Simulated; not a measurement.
**A series of single points on CoCN**

System: CoCN (3 atoms in the cell).
Method: Kohn-Sham DFT of a periodic cell, LDA, all-electron LAPW, scalar-relativistic, spin-polarised.

The 7 runs differ only in the geometry, by an even scaling of the cell at fixed fractional positions. The structure derives from a Materials Project entry.

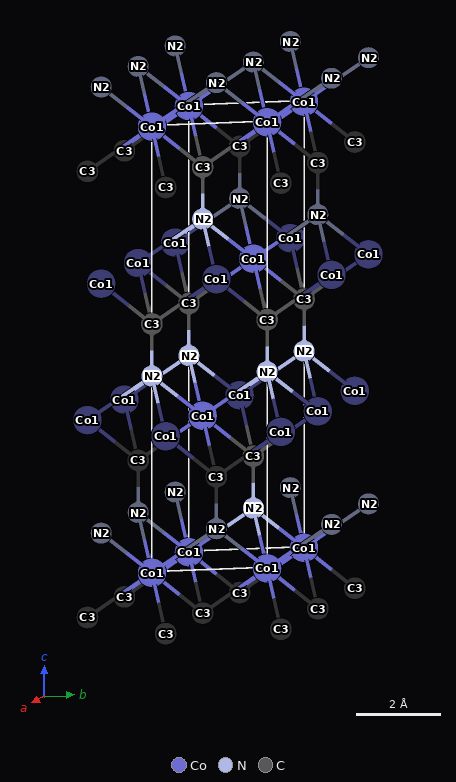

Figure 1. The structure of run 4 (ball-and-stick view of the cell 3 times as large as that of the calculation, set on its symmetry axes, seen slightly off an axis; neighbours outside the cell are drawn fainter; atoms are numbered from 1 in the order of the input).

### Input of run 4
```yaml
crystal:
  lattice:
    - [1.40198823, 0.809438282, 3.6070378002]
    - [-1.40198823, 0.809438282, 3.6070378002]
    - [0.0, -1.618876564, 3.6070378002]
  atoms:
    - { symbol: Co, position: [0.002505, 0.002505, 0.002505], spin: 2.0 }
    - { symbol: "N", position: [0.561834, 0.561834, 0.561834] }
    - { symbol: C, position: [0.44487767, 0.44487767, 0.44487767] }
kpoints:
  mp_grid: { grid: [11, 11, 11] }
scf:
  occupations: { method: fermi_dirac, width: 0.05 }
hamiltonian:
  xc: lda
  pseudopotentials: { kind: all_electron, lapw: { basis_error: 0.002 } }
magnetization:
  spin_polarized: true
output:
  forces: true
  stress: true
  eigenvalues: true
```

Command:
```bash
dft run input.yaml --threads 4 --pin off --max-ram 12288MiB --backend cpu --events-out ev --progress --plain --runs-dir out
```

Run 6 differs from it as follows:
```diff
-    - [1.40198823, 0.809438282, 3.6070378002]
-    - [-1.40198823, 0.809438282, 3.6070378002]
-    - [0.0, -1.618876564, 3.6070378002]
+    - [1.4204375593, 0.8200900072, 3.6545042672]
+    - [-1.4204375593, 0.8200900072, 3.6545042672]
+    - [0.0, -1.6401800144, 3.6545042672]
```

### Results, with one run withheld

```csv
run,volume per atom (Å³),"free energy per atom, from the lowest run given (meV)",pressure (GPa)
1,7.695,0.00,0.77
2,7.859,2.76,−6.03
3,8.023,12.09,−12.11
4,8.187,27.30,−17.55
5,8.350,47.77,−22.40
6,8.514,?,?
7,8.678,102.25,−30.60
```

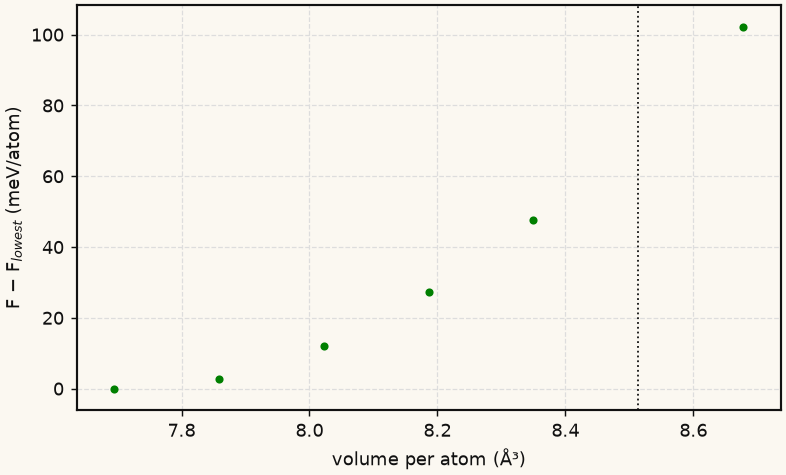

Figure 2. Free energy per atom of the runs given; the dotted line marks run 6.

What should run 6 give?

A cubic polynomial in V^(−2/3) (the Birch–Murnaghan form), fitted to the 6 runs given, misses them by at most 0.05 meV per atom. With x = V^(−2/3) − 0.24750 Å⁻², it reads F = 20.591 − 4755.7 x + 2.7184e+05 x² + 2.568e+05 x³ (meV per atom). At run 6 it gives 72.91 meV per atom, and the run itself gives 72.92. The slope of the fit gives a pressure −dF/dV of −26.71 GPa there, and the run prints −26.74 GPa. The fit has its minimum at 7.714 Å³ per atom, where V d²F/dV² gives 337 GPa. Cell shape and fractional positions are held, so this is the stiffness under even scaling; the relaxed bulk modulus wasn't computed.

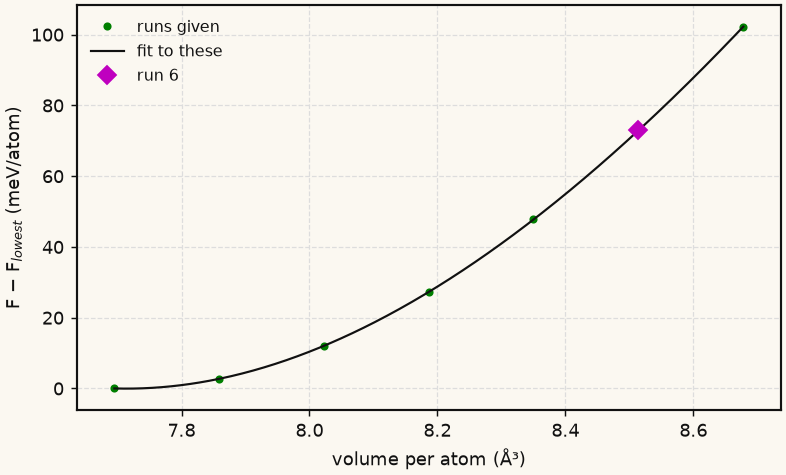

Figure 3. The fit and the withheld run.

### Output, shortened to warnings, some set-up lines, iterations and results (run 6)
```
WARN: the starting moments were not kept: the SCF closed with an absolute magnetisation of 1.4e-6 μB, where they sum to 2 μB in size (1 site). That is at most 0.1 of that sum. Measured as dr2_m measures the in/out step, that magnetisation stands 7.0e-13 eV from none, at or under the dr2_threshold of 1.0e-7 eV: it is no larger than a step whose dr2_m would equal this threshold. The system may hold …
Basis set: ecut = 631.4330277500884 eV, 945 PW (Γ), FFT grids on a1−a3, a2−a3, a3, exchange–correlation at level 2
Symmetry: 6 space group operations
k-points: 146 of 1331 (time reversal used)
Initial density: superposition of atomic densities (chi_scale 0.1, normalization cell, long waves kept (reshape's long-wave potential 0.02 eV rms))
[...]
SCF iter   1: F=—  HF=-40362.938022 eV  |F-HF|=—  |Δ(HF+E_count)|=         —  Δρ=6.53e-2 (↑6.53e-2 ↓5.07e-2)  dr2=2.14e0  dr2_m=2.46e-1  M=1.308 μB ∫|m|=1.357 μB  β_m=0.30  …
SCF iter   2: F=—  HF=-40362.886676 eV  |F-HF|=—  |Δ(HF+E_count)|=   5.13e-2  Δρ=7.74e-2 (↑7.17e-2 ↓7.74e-2)  dr2=7.16e-1  dr2_m=1.09e0  M=0.364 μB ∫|m|=0.438 μB  β_m=0.65  …
SCF iter   3: F=—  HF=-40362.667582 eV  |F-HF|=—  |Δ(HF+E_count)|=   2.19e-1  Δρ=6.46e-2 (↑4.92e-2 ↓6.46e-2)  dr2=3.38e-1  dr2_m=6.90e-1  M=0.170 μB ∫|m|=0.241 μB  β_m=0.82  …
SCF iter   4: F=—  HF=-40362.552554 eV  |F-HF|=—  |Δ(HF+E_count)|=   1.15e-1  Δρ=4.41e-2 (↑3.74e-2 ↓4.41e-2)  dr2=6.00e-2  dr2_m=3.81e-1  M=0.115 μB ∫|m|=0.183 μB  β_m=0.71  …
SCF iter   5: F=—  HF=-40362.505748 eV  |F-HF|=—  |Δ(HF+E_count)|=   4.68e-2  Δρ=3.41e-2 (↑2.41e-2 ↓3.41e-2)  dr2=6.90e-2  dr2_m=1.94e-1  M=0.073 μB ∫|m|=0.128 μB  β_m=0.75  …
[... 6 lines ...]
SCF iter  12: F=—  HF=-40362.458406 eV  |F-HF|=—  |Δ(HF+E_count)|=   4.37e-8  Δρ=5.78e-6 (↑5.78e-6 ↓5.32e-6)  dr2=4.01e-8  dr2_m=5.00e-10  M=-0.000 μB ∫|m|=0.000 μB  β_m=0.91 …
SCF iter  13: F=—  HF=-40362.458406 eV  |F-HF|=—  |Δ(HF+E_count)|=   2.42e-8  Δρ=2.70e-6 (↑2.70e-6 ↓2.15e-6)  dr2=8.01e-9  dr2_m=3.04e-10  M=-0.000 μB ∫|m|=0.000 μB  β_m=0.95 …
SCF iter  14: F=—  HF=-40362.458406 eV  |F-HF|=—  |Δ(HF+E_count)|=   1.83e-9  Δρ=1.77e-6 (↑1.77e-6 ↓1.61e-6)  dr2=2.92e-9  dr2_m=3.16e-11  M=-0.000 μB ∫|m|=0.000 μB  β_m=0.86 …
SCF iter  15: F=-40362.458406 eV  HF=-40362.458406 eV  |F-HF|=1.64e-9  |Δ(HF+E_count)|=  3.78e-10  Δρ=8.77e-7 (↑8.77e-7 ↓8.31e-7)  dr2=9.75e-10  dr2_m=9.94e-13  M=0.000 μB …
SCF 1 converged in 15 iterations: F = -40362.458406 eV  dr2 = 9.75e-10
WARN: the starting moments were not kept: the SCF closed with an absolute magnetisation of 1.4e-6 μB, where they sum to 2 μB in size (1 site). That is at most 0.1 of that sum. Measured as dr2_m measures the in/out step, that magnetisation stands 7.0e-13 eV from none, at or under the dr2_threshold …
SCF converged after 15 iterations
Magnetization: 0.0000 μB (19.0000 up, 19.0000 down)
Absolute magnetization: 0.0000 μB (∫|ρ↑−ρ↓|)
Spin contamination: 0.0000 ħ² per cell (⟨S²⟩ above its minimum at these occupations)
Per-site moments (μB) at R_I (Å): [(9.155376368141788e-7, 0.8749742772002059), (-6.10459585104195e-8, 0.6602445882995465), (5.417221293768648e-8, 0.6220076137765593)]
Free energy (F): -40362.458406 eV
Harris-Foulkes:  -40362.458406 eV  (|F-HF|=1.64e-9)
Internal energy: -40362.449152 eV  (E = F + TS)
E sigma→0 (E₀):  -40362.453779 eV
Entropy (-TS):   -0.009254 eV (-3.085 meV/atom)
Fermi energy:    12.896482 eV
--- Per-component energies (eV) ---
  E_band       = -7771.970061
  E_kinetic    = 40883.183145
  E_xc         = -1872.628740
  E_electrostatic = -79373.003556  (all electrons and nuclei)
  E_smearing   = -0.009254  (= −TS)
  E_closure    = 0.000000  (closes the sum)
  E_atoms      = -40334.554388  (free atoms, spherical and without spin; not in F)
[...]
```

The program warns: some starting moments were not kept.

Time and hardware: 7 timed runs behind this (LDA single point; inputs of 3 atoms) took 57 to 62 s of wall time each (median 59 s), on 4 threads of Arm Neoverse V2. The hosts were shared, so the times are rough. The program was a development build.
